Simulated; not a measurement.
**Geometry relaxation, with input and output: Ti4HC5 (part 1 of 2)**

The run: geometry relaxation of Ti4HC5 (slab, 10 atoms in the cell). Method and program: DFT r2SCAN, scalar-relativistic, plane waves, PAW, no spin polarisation.

The structure derives from an entry of the Crystallography Open Database. The input holds or restrains some coordinates. Forces given for the steps count only the free coordinates. It belongs to a series of runs on one base structure; here: CH put at a bridge Ti-Ti site.

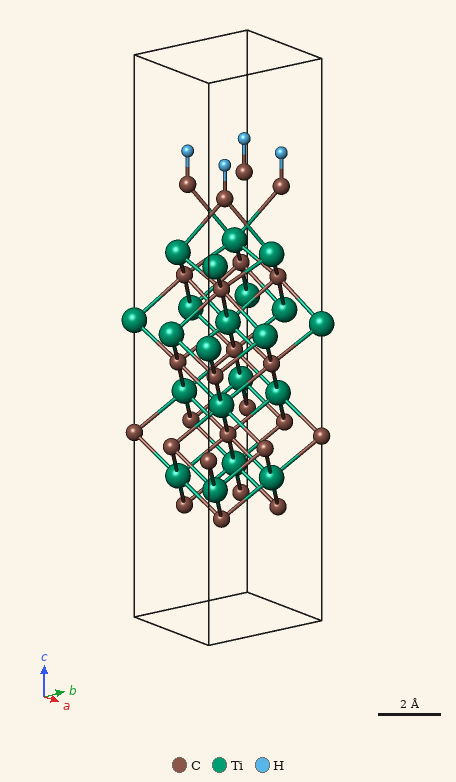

Fig. 1: The input geometry (ball-and-stick view of the 2 × 2 repeat of the cell, with the vacuum cut short, seen slightly off an axis). An atom can appear more than once, as a periodic image.

## Input file
```yaml
crystal:
  lattice:
    - [3.060358149, 0.0, 0.0]
    - [-1.5301790745, 2.6503479017, 0.0]
    - [0.0, 0.0, 28.8457018777]
  atoms:
    - { symbol: C, position: [0.3333333333, 0.6666666667, 0.2946712836] }
    - { symbol: Ti, position: [0.6666666667, 0.3333333333, 0.3379840097] }
    - { symbol: C, position: [0.0, 0.0, 0.3812967357] }
    - { symbol: Ti, position: [0.3333333333, 0.6666666667, 0.4246094617] }
    - { symbol: C, position: [0.6666666667, 0.3333333333, 0.4679426493] }
    - { symbol: Ti, position: [0.0, 0.0, 0.5093820163] }
    - { symbol: C, position: [0.3333333333, 0.6666666667, 0.5571686348] }
    - { symbol: Ti, position: [0.6666666667, 0.3333333333, 0.5928480596] }
    - { symbol: C, position: [0.1666666667, -0.1666666667, 0.6552490373] }
    - { symbol: H, position: [0.1666666667, -0.1666666667, 0.6933829682] }
basis:
  ecutwfc: 500
kpoints:
  mp_grid: { grid: [12, 12, 1] }
hamiltonian:
  xc: r2scan
scf:
  occupations: { method: gaussian, width: 0.1 }
output:
  forces: true
  eigenvalues: true
  write_density: true
  write_potential: true
  elf: true
  volumetric_format: npy
relax:
  adjacent_minimum: "off"
  f_tol: 0.03
  max_steps: 70
  constraints: [{ sites: [0, 1, 2, 3] }]
efield:
  axis: 3
  dipole_correction: true
  ramp_width: 0.04
```

Hardware: 2 threads of AMD EPYC (Zen 5), 32 GiB of memory available, shared host.

Launched with:
```bash
dft run input.yaml --threads 2 --pin off --max-ram 5120MiB --backend cpu --events-out ev --progress --plain --runs-dir out
```

## What the program printed
```
Engine: dft, x86_64-unknown-linux-gnu
Pseudopotentials: kind: paw
Pseudopotential: C, paw, valence charge 4, recommended cutoff 500 eV (meta_gga), C.paw
Pseudopotential: Ti, paw, valence charge 12, recommended cutoff 500 eV (meta_gga), Ti.paw
Pseudopotential: H, paw, valence charge 1, recommended cutoff 500 eV (meta_gga), H.paw
Functional definition: r2SCAN
  parameter k0 = 0.174
  parameter k1 = 0.065
  parameter a1 = 4.9479
  exchange = r2scan_x(k0 = k0, k1 = k1, a1 = a1)
  correlation = r2scan_c
Crystal: 10 atoms, lattice volume = 233.968 Å³
Basis set: ecut = 500 eV, 6033 PW (Γ), exchange–correlation on 96×96×864 points (64 copies of the dense FFT grid, shifted against one another)
Bands: 45, of which v1, the nominal top of the filled ones, is band 35 counted from 1 (34 counted from 0)
Symmetry: 2 space group operations
Space group: Cm (ITA 8), of the structure as read, at distance tolerance 6.2e-5 Å
k-points: 43 of 144 (time reversal used)
Non-local potential: C, projectors of the file, l = 0: 2, l = 1: 2, l = 2: 1
Non-local potential: Ti, projectors of the file, l = 0: 3, l = 1: 2, l = 2: 3, l = 3: 1
Non-local potential: H, projectors of the file, l = 0: 2, l = 1: 1
PAW form: soft (Blöchl's): semilocal exchange-correlation on the pseudo side does not see the compensation charge
PAW frozen core: C, regenerated for the run's functional (the file was generated under x = pbe(κ = 0.804, μ = 0.2195149727645171), c = pbe(β = 0.06672455060314922))
PAW frozen core: Ti, regenerated for the run's functional (the file was generated under x = pbe(κ = 0.804, μ = 0.2195149727645171), c = pbe(β = 0.06672455060314922))
PAW one-centre angular grid: C, 302 points (default); XC on 239 of its mesh's 2573 points in the sphere
PAW one-centre angular grid: Ti, 590 points (default); XC on 160 Gauss nodes
PAW one-centre angular grid: H, 302 points (default); XC on 160 Gauss nodes
Initial density: superposition of atomic densities (neutral atoms: chi_scale 0, normalization atom), corrected by the library's trained network
Initial wavefunctions: pseudopotential atomic-orbital guess
Functional: x = r2scan, c = r2scan; τ floored in thin density (d = 2e-4 eV/Å³)
SCF iter   1: F=—  HF=-11291.941619 eV  |F-HF|=—  |Δ(HF+E_count)|=         —  Δρ=1.10e-2  dr2=6.16e-1  dr2_τ=5.08e-1  ethr=1.77e-3  p=0.124 e·Å  D=9.58e-2 V/Å  ΔV_dip=-2.76 eV  dr2_dipole=1.38e-4  V_vac-E_F(+/−)=4.01/6.77 eV  ⟨swp⟩=6.6  Hψ=8755  notcnv=0  defer=6
efield: sawtooth ramp at fractional position 0.9740 (placed from the atoms, in the widest stretch of the axis that holds none; the zero of the levels goes with the place), width 0.0400; the density the first Hamiltonian is built on has a dipole p = 0.124 e·Å; the dipole correction subtracts the counter field D = 9.58e-2 V/Å, which shifts the + side's vacuum level by -2.76 eV against the − side's; the planar-averaged density in the ramp window peaks in size at 2.1e-5 e/Å³
preconditioner: auto → LDOS  [metal: Δε(μ)=0.004 eV  Ē_g=7.313 eV  σ=0.100 eV  W_gap=0.02  n_scr=20 (ndim 8)  ℏωp=14.8 eV  f_vac=0.534  D(μ)=4.26/eV (n_scr^D=16)  β→1.0]
SCF iter   2: F=—  HF=-11292.148759 eV  |F-HF|=—  |Δ(HF+E_count)|=   2.07e-1  Δρ=1.05e-2  dr2=3.96e-1  dr2_τ=3.08e-2  ethr=8.92e-4  p=0.117 e·Å  D=9.08e-2 V/Å  ΔV_dip=-2.62 eV  dr2_dipole=8.12e-2  V_vac-E_F(+/−)=4.19/6.81 eV  ⟨swp⟩=2.4  Hψ=3839  notcnv=0  defer=150
SCF iter   3: F=—  HF=-11292.097846 eV  |F-HF|=—  |Δ(HF+E_count)|=   5.09e-2  Δρ=2.71e-3  dr2=5.28e-2  dr2_τ=1.54e-3  ethr=5.74e-4  p=0.123 e·Å  D=9.52e-2 V/Å  ΔV_dip=-2.75 eV  dr2_dipole=1.60e-2  V_vac-E_F(+/−)=4.07/6.81 eV  ⟨swp⟩=2.1  Hψ=2932  notcnv=0  defer=150
SCF iter   4: F=—  HF=-11292.096976 eV  |F-HF|=—  |Δ(HF+E_count)|=   8.70e-4  Δρ=1.04e-3  dr2=9.10e-3  dr2_τ=5.53e-4  ethr=7.65e-5  p=0.126 e·Å  D=9.75e-2 V/Å  ΔV_dip=-2.81 eV  dr2_dipole=1.42e-3  V_vac-E_F(+/−)=4.03/6.84 eV  ⟨swp⟩=2.2  Hψ=2650  notcnv=0  defer=150
SCF iter   5: F=—  HF=-11292.096582 eV  |F-HF|=—  |Δ(HF+E_count)|=   3.95e-4  Δρ=3.68e-4  dr2=4.02e-4  dr2_τ=6.18e-5  ethr=1.32e-5  p=0.127 e·Å  D=9.82e-2 V/Å  ΔV_dip=-2.83 eV  dr2_dipole=2.25e-6  V_vac-E_F(+/−)=4.03/6.86 eV  ⟨swp⟩=2.0  Hψ=2613  notcnv=0  defer=150
SCF iter   6: F=—  HF=-11292.096594 eV  |F-HF|=—  |Δ(HF+E_count)|=   1.26e-5  Δρ=1.41e-4  dr2=5.55e-5  dr2_τ=7.10e-6  ethr=5.83e-7  p=0.127 e·Å  D=9.83e-2 V/Å  ΔV_dip=-2.84 eV  dr2_dipole=3.71e-7  V_vac-E_F(+/−)=4.03/6.86 eV  ⟨swp⟩=2.7  Hψ=2838  notcnv=0  defer=150
SCF iter   7: F=-11292.096601 eV  HF=-11292.096608 eV  |F-HF|=6.99e-6  |Δ(HF+E_count)|=   1.39e-5  Δρ=6.35e-5  dr2=1.53e-5  dr2_τ=5.12e-7  ethr=3.26e-8  p=0.127 e·Å  D=9.84e-2 V/Å  ΔV_dip=-2.84 eV  dr2_dipole=2.31e-8  V_vac-E_F(+/−)=4.03/6.87 eV  ⟨swp⟩=22.8  Hψ=20888  notcnv=0
SCF 1 converged in 7 iterations: F = -11292.096601 eV  dr2 = 1.53e-5
  greatest PAW one-centre occupation: 1.001 electrons in one spin orbital (limit 2), on the Ti atom at site 5 (counted from 0), in its partial waves of l = 1
relax step   1: F+E_penalty+E_count = -11292.09660111 eV  Δ(F+E_penalty+E_count) = +0.000e0 eV  max|allowed force component| = 3.421e0 eV/Å  Δτ_max = 0.0000 Å  (7 SCF iters, dr2 threshold 2.25e-5 eV, accepted)
Initial density: handed on by an earlier stage of this run
Initial wavefunctions: those handed on with the density
SCF iter   1: F=—  HF=-11292.458931 eV  |F-HF|=—  |Δ(HF+E_count)|=         —  Δρ=2.50e-2  dr2=1.79e1  dr2_τ=1.59e0  ethr=3.10e-3  p=0.127 e·Å  D=9.84e-2 V/Å  ΔV_dip=-2.84 eV  dr2_dipole=8.81e0  V_vac-E_F(+/−)=4.29/7.12 eV  ⟨swp⟩=4.1  Hψ=5320  notcnv=0  defer=57
efield: sawtooth ramp at fractional position 0.9740 (handed on by an earlier solve), width 0.0400; the density the first Hamiltonian is built on has a dipole p = 0.127 e·Å; the dipole correction subtracts the counter field D = 9.84e-2 V/Å, which shifts the + side's vacuum level by -2.84 eV against the − side's; the planar-averaged density in the ramp window peaks in size at 2.3e-6 e/Å³
preconditioner: auto → LDOS  [metal: Δε(μ)=0.036 eV  Ē_g=7.221 eV  σ=0.100 eV  W_gap=0.20  n_scr=20 (ndim 8)  ℏωp=14.8 eV  f_vac=0.540  D(μ)=3.56/eV (n_scr^D=14)  β→1.0]
SCF iter   2: F=—  HF=-11292.603530 eV  |F-HF|=—  |Δ(HF+E_count)|=   1.45e-1  Δρ=6.22e-3  dr2=1.56e-1  dr2_τ=7.19e-2  ethr=3.10e-3  p=0.136 e·Å  D=1.05e-1 V/Å  ΔV_dip=-3.02 eV  dr2_dipole=2.98e-2  V_vac-E_F(+/−)=3.80/6.83 eV  ⟨swp⟩=2.0  Hψ=3355  notcnv=0  defer=135
SCF iter   3: F=—  HF=-11292.605198 eV  |F-HF|=—  |Δ(HF+E_count)|=   1.67e-3  Δρ=2.79e-3  dr2=3.31e-2  dr2_τ=2.28e-3  ethr=2.26e-4  p=0.095 e·Å  D=7.38e-2 V/Å  ΔV_dip=-2.13 eV  dr2_dipole=1.04e-6  V_vac-E_F(+/−)=4.75/6.88 eV  ⟨swp⟩=2.5  Hψ=2991  notcnv=0  defer=139
SCF iter   4: F=—  HF=-11292.600676 eV  |F-HF|=—  |Δ(HF+E_count)|=   4.52e-3  Δρ=9.76e-4  dr2=3.75e-3  dr2_τ=2.69e-4  ethr=4.80e-5  p=0.105 e·Å  D=8.13e-2 V/Å  ΔV_dip=-2.34 eV  dr2_dipole=9.20e-7  V_vac-E_F(+/−)=4.52/6.87 eV  ⟨swp⟩=2.1  Hψ=3059  notcnv=0  defer=139
SCF iter   5: F=—  HF=-11292.600504 eV  |F-HF|=—  |Δ(HF+E_count)|=   1.71e-4  Δρ=3.94e-4  dr2=5.13e-4  dr2_τ=5.47e-5  ethr=5.43e-6  p=0.105 e·Å  D=8.11e-2 V/Å  ΔV_dip=-2.34 eV  dr2_dipole=1.02e-5  V_vac-E_F(+/−)=4.53/6.87 eV  ⟨swp⟩=2.5  Hψ=2643  notcnv=0  defer=139
SCF iter   6: F=—  HF=-11292.600532 eV  |F-HF|=—  |Δ(HF+E_count)|=   2.79e-5  Δρ=1.20e-4  dr2=5.24e-5  dr2_τ=4.49e-6  ethr=1.45e-7  p=0.105 e·Å  D=8.09e-2 V/Å  ΔV_dip=-2.33 eV  dr2_dipole=1.64e-6  V_vac-E_F(+/−)=4.54/6.87 eV  ⟨swp⟩=22.3  Hψ=22406  notcnv=0
SCF iter   7: F=-11292.600542 eV  HF=-11292.600546 eV  |F-HF|=3.77e-6  |Δ(HF+E_count)|=   1.35e-5  Δρ=4.37e-5  dr2=6.61e-6  dr2_τ=3.33e-7  ethr=7.59e-8  p=0.104 e·Å  D=8.07e-2 V/Å  ΔV_dip=-2.33 eV  dr2_dipole=3.26e-7  V_vac-E_F(+/−)=4.54/6.87 eV  ⟨swp⟩=14.3  Hψ=18714  notcnv=0
SCF 2 converged in 7 iterations: F = -11292.600542 eV  dr2 = 6.61e-6
[... from here on the iterations of each SCF are left out, up to the last one ...]
relax step   2: F+E_penalty+E_count = -11292.60054210 eV  Δ(F+E_penalty+E_count) = -5.039e-1 eV  max|allowed force component| = 1.514e0 eV/Å  Δτ_max = 0.1946 Å  (7 SCF iters, dr2 threshold 1.00e-4 eV, accepted)
efield: sawtooth ramp at fractional position 0.9740 (handed on by an earlier solve), width 0.0400; the density the first Hamiltonian is built on has a dipole p = 0.104 e·Å; the dipole correction subtracts the counter field D = 8.07e-2 V/Å, which shifts the + side's vacuum level by -2.33 eV against the − side's; the planar-averaged density in the ramp window peaks in size at 2.6e-6 e/Å³
preconditioner: auto → LDOS  [metal: Δε(μ)=0.059 eV  Ē_g=7.235 eV  σ=0.100 eV  W_gap=0.32  n_scr=20 (ndim 8)  ℏωp=14.8 eV  f_vac=0.542  D(μ)=3.18/eV (n_scr^D=14)  β→1.0]
SCF 3 converged in 6 iterations: F = -11292.745872 eV  dr2 = 9.19e-6
relax step   3: F+E_penalty+E_count = -11292.74587191 eV  Δ(F+E_penalty+E_count) = -1.453e-1 eV  max|allowed force component| = 3.608e-1 eV/Å  Δτ_max = 0.1965 Å  (6 SCF iters, dr2 threshold 1.00e-4 eV, accepted)
efield: sawtooth ramp at fractional position 0.9740 (handed on by an earlier solve), width 0.0400; the density the first Hamiltonian is built on has a dipole p = 0.102 e·Å; the dipole correction subtracts the counter field D = 7.92e-2 V/Å, which shifts the + side's vacuum level by -2.28 eV against the − side's; the planar-averaged density in the ramp window peaks in size at 2.3e-6 e/Å³
preconditioner: auto → LDOS  [metal: Δε(μ)=0.013 eV  Ē_g=7.246 eV  σ=0.100 eV  W_gap=0.07  n_scr=20 (ndim 8)  ℏωp=14.8 eV  f_vac=0.543  D(μ)=3.11/eV (n_scr^D=14)  β→1.0]
SCF 4 converged in 7 iterations: F = -11292.829461 eV  dr2 = 1.44e-6
relax step   4: F+E_penalty+E_count = -11292.82946076 eV  Δ(F+E_penalty+E_count) = -8.359e-2 eV  max|allowed force component| = 3.018e-1 eV/Å  Δτ_max = 0.2000 Å  (7 SCF iters, dr2 threshold 8.13e-6 eV, accepted)
efield: sawtooth ramp at fractional position 0.9740 (handed on by an earlier solve), width 0.0400; the density the first Hamiltonian is built on has a dipole p = 0.100 e·Å; the dipole correction subtracts the counter field D = 7.72e-2 V/Å, which shifts the + side's vacuum level by -2.23 eV against the − side's; the planar-averaged density in the ramp window peaks in size at 1.7e-6 e/Å³
preconditioner: auto → LDOS  [metal: Δε(μ)=0.034 eV  Ē_g=7.240 eV  σ=0.100 eV  W_gap=0.19  n_scr=20 (ndim 8)  ℏωp=14.8 eV  f_vac=0.544  D(μ)=3.26/eV (n_scr^D=14)  β→1.0]
SCF 5 converged in 8 iterations: F = -11292.906204 eV  dr2 = 3.36e-6
relax step   5: F+E_penalty+E_count = -11292.90620437 eV  Δ(F+E_penalty+E_count) = -7.674e-2 eV  max|allowed force component| = 1.655e-1 eV/Å  Δτ_max = 0.1946 Å  (8 SCF iters, dr2 threshold 5.69e-6 eV, accepted)
efield: sawtooth ramp at fractional position 0.9740 (handed on by an earlier solve), width 0.0400; the density the first Hamiltonian is built on has a dipole p = 0.098 e·Å; the dipole correction subtracts the counter field D = 7.58e-2 V/Å, which shifts the + side's vacuum level by -2.19 eV against the − side's; the planar-averaged density in the ramp window peaks in size at 1.4e-6 e/Å³
preconditioner: auto → LDOS  [metal: Δε(μ)=0.077 eV  Ē_g=7.237 eV  σ=0.100 eV  W_gap=0.40  n_scr=20 (ndim 8)  ℏωp=14.8 eV  f_vac=0.545  D(μ)=3.08/eV (n_scr^D=14)  β→1.0]
SCF 6 converged in 8 iterations: F = -11292.951414 eV  dr2 = 3.40e-6
relax step   6: F+E_penalty+E_count = -11292.95141438 eV  Δ(F+E_penalty+E_count) = -4.521e-2 eV  max|allowed force component| = 1.229e-1 eV/Å  Δτ_max = 0.2000 Å  (8 SCF iters, dr2 threshold 8.24e-6 eV, accepted)
efield: sawtooth ramp at fractional position 0.9740 (handed on by an earlier solve), width 0.0400; the density the first Hamiltonian is built on has a dipole p = 0.096 e·Å; the dipole correction subtracts the counter field D = 7.45e-2 V/Å, which shifts the + side's vacuum level by -2.15 eV against the − side's; the planar-averaged density in the ramp window peaks in size at 1.1e-6 e/Å³
preconditioner: auto → LDOS  [insulator: Δε(μ)=0.111 eV  Ē_g=7.237 eV  σ=0.100 eV  W_gap=0.55  n_scr=20 (ndim 8)  ℏωp=14.8 eV  f_vac=0.545  D(μ)=3.23/eV (n_scr^D=14)  ε∞_Penn≈5.2  β→1.0]
SCF 7 converged in 7 iterations: F = -11292.960056 eV  dr2 = 2.68e-6
relax step   7: F+E_penalty+E_count = -11292.96005619 eV  Δ(F+E_penalty+E_count) = -8.642e-3 eV  max|allowed force component| = 2.508e-1 eV/Å  Δτ_max = 0.1171 Å  (7 SCF iters, dr2 threshold 4.54e-6 eV, accepted)
efield: sawtooth ramp at fractional position 0.9740 (handed on by an earlier solve), width 0.0400; the density the first Hamiltonian is built on has a dipole p = 0.096 e·Å; the dipole correction subtracts the counter field D = 7.42e-2 V/Å, which shifts the + side's vacuum level by -2.14 eV against the − side's; the planar-averaged density in the ramp window peaks in size at 1.1e-6 e/Å³
preconditioner: auto → LDOS  [insulator: Δε(μ)=0.148 eV  Ē_g=7.225 eV  σ=0.100 eV  W_gap=0.70  n_scr=20 (ndim 8)  ℏωp=14.8 eV  f_vac=0.544  D(μ)=3.33/eV (n_scr^D=14)  ε∞_Penn≈5.2  β→1.0]
SCF 8 converged in 4 iterations: F = -11292.961297 eV  dr2 = 1.60e-5
  Residual-converged pass: ⟨swp⟩=1.0  Hψ=2109  notcnv=0  max |occ|·‖R‖ = 7.1e-9 eV (tolerance 1.0e-8 eV)  dr2=1.60e-5  dr2_τ=1.03e-6  dr2_onsite=2.58e-7  max |Δocc| = 4.5e-11
relax step   8: F+E_penalty+E_count = -11292.96129717 eV  Δ(F+E_penalty+E_count) = -1.241e-3 eV  max|allowed force component| = 2.784e-2 eV/Å  Δτ_max = 0.0112 Å  (4 SCF iters, dr2 threshold 3.47e-5 eV, accepted)
efield: sawtooth ramp at fractional position 0.9740 (handed on by an earlier solve), width 0.0400; the density the first Hamiltonian is built on has a dipole p = 0.096 e·Å; the dipole correction subtracts the counter field D = 7.42e-2 V/Å, which shifts the + side's vacuum level by -2.14 eV against the − side's; the planar-averaged density in the ramp window peaks in size at 1.1e-6 e/Å³
preconditioner: auto → LDOS  [insulator: Δε(μ)=0.147 eV  Ē_g=7.226 eV  σ=0.100 eV  W_gap=0.70  n_scr=20 (ndim 8)  ℏωp=14.8 eV  f_vac=0.544  D(μ)=3.29/eV (n_scr^D=14)  ε∞_Penn≈5.2  β→1.0]
SCF 9 converged in 5 iterations: F = -11292.961309 eV  dr2 = 1.46e-8
relax step   9: F+E_penalty+E_count = -11292.96130852 eV  Δ(F+E_penalty+E_count) = -1.135e-5 eV  max|allowed force component| = 2.477e-2 eV/Å  Δτ_max = 0.0000 Å  (5 SCF iters, accepted)
iter 1 solved again at ethr=2.13e-11 eV; its pass at ethr=3.10e-3 eV (dr2=1.47e-8 eV) is discarded
SCF iter   1: F=—  HF=-11292.961309 eV  |F-HF|=—  |Δ(HF+E_count)|=         —  Δρ=2.29e-6  dr2=1.46e-8  dr2_τ=1.05e-9  ethr=2.13e-11  p=0.096 e·Å  D=7.43e-2 V/Å  ΔV_dip=-2.14 eV  dr2_dipole=7.66e-10  V_vac-E_F(+/−)=4.73/6.87 eV  ⟨swp⟩=1.0  Hψ=5560  notcnv=0
efield: sawtooth ramp at fractional position 0.9740 (kept from the solve that this one continues, or follows in the run), width 0.0400; the density the first Hamiltonian is built on has a dipole p = 0.096 e·Å; the dipole correction subtracts the counter field D = 7.43e-2 V/Å, which shifts the + side's vacuum level by -2.14 eV against the − side's; the planar-averaged density in the ramp window peaks in size at 1.1e-6 e/Å³
SCF iter   2: F=-11292.961308 eV  HF=-11292.961309 eV  |F-HF|=3.66e-8  |Δ(HF+E_count)|=   1.96e-8  Δρ=3.19e-6  dr2=4.36e-8  dr2_τ=2.35e-9  ethr=2.12e-11  p=0.096 e·Å  D=7.43e-2 V/Å  ΔV_dip=-2.14 eV  dr2_dipole=5.11e-10  V_vac-E_F(+/−)=4.73/6.87 eV  ⟨swp⟩=11.7  Hψ=13724  notcnv=0
SCF 10 converged in 2 iterations: F = -11292.961308 eV  dr2 = 4.36e-8
```

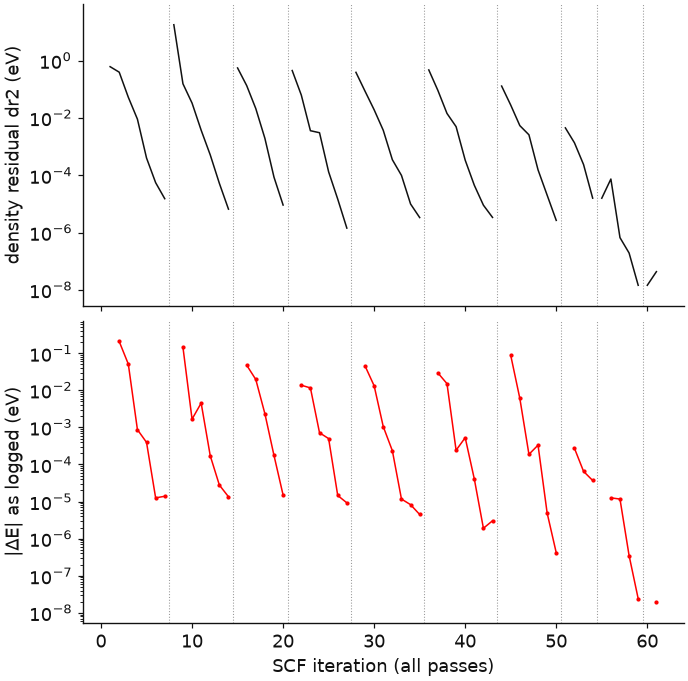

Fig. 2: Convergence of the self-consistent field: density residual dr2 and size of the energy change against the SCF iteration. Dotted lines part the SCF passes that the log prints in full.

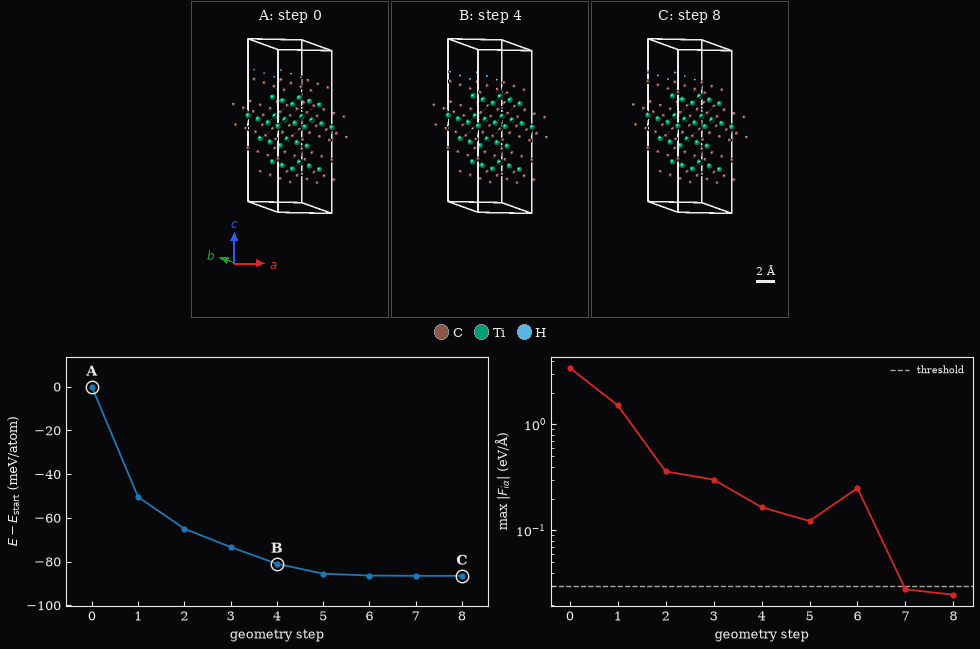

Fig. 3: Frames of the restrained relaxation (ball-and-stick view of the 2 × 3 repeat of the cell, with the vacuum cut short, with bonded neighbours outside it, seen slightly off an axis) above the curves, on which the letters mark them (the first geometry is step 0 here and step 1 in the log).

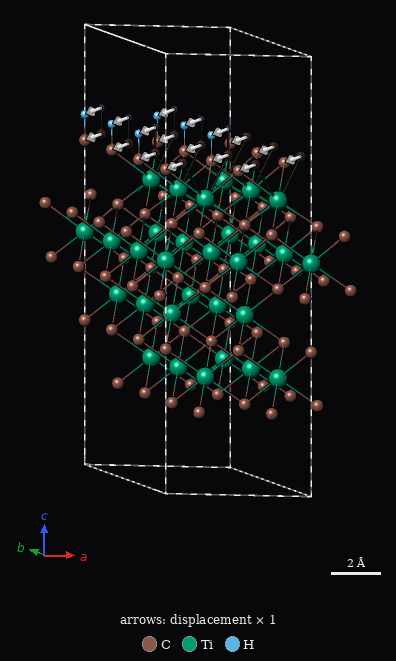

Fig. 4: Start (faint) and end (solid) with the displacements as white arrows, at true length (ball-and-stick view of the 2 × 3 repeat of the cell, with the vacuum cut short, with bonded neighbours outside it, seen slightly off an axis). The energy falls by 86.5 meV per atom in 8 geometry steps. The largest force component goes from 3.4 to 0.025 eV/Å. The atom that moves furthest is H10 (0.95 Å). By element the largest moves are H 0.95 Å, C 0.94 Å, Ti 0.13 Å. The lattice vectors keep their values. Among the contacts that change: Ti8–C9 3.204 → 2.221 Å, C7–Ti8 2.045 → 2.140 Å, Ti6–C7 2.241 → 2.188 Å, C5–Ti6 2.133 → 2.156 Å. New bonds form: Ti8–C9 (3.20 → 2.22 Å). Among the angles that change: C7–Ti8–C9 150.2° → 177.2°, C7–Ti8–C9 112.5° → 90.8°, Ti8–C9–H10 139.6° → 127.4°. (Atoms are counted from 1 in the order of the input.)

Cost: the r2SCAN relaxation behind this (10 atoms in its input) needed 2.5 min on 2 threads of AMD EPYC 9R45 (Zen 5). The machine was shared, so the time is rough. The program was a development build.
